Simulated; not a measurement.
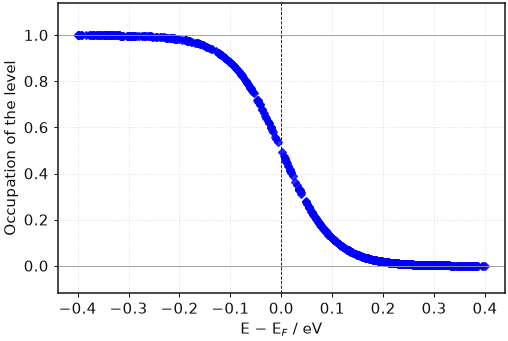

Occupations of the one-electron levels of the k mesh against their energy, from a run on ErB2, space group P6/mmm, 3 atoms in the cell, with the program.

Q: Which smearing scheme was used (Fermi-Dirac, Gaussian, Methfessel-Paxton or cold), and about what width?

A: Fermi-Dirac smearing with a width of 0.05 eV. The occupations stay between 0 and 1 and have long exponential tails; the slope at the Fermi level is 1/(4 × width).

Run time: the run behind this (3 atoms in its input) took 94 s of wall time on one thread of Arm Neoverse V2. The host was shared, so the time is rough. The program was a development build.
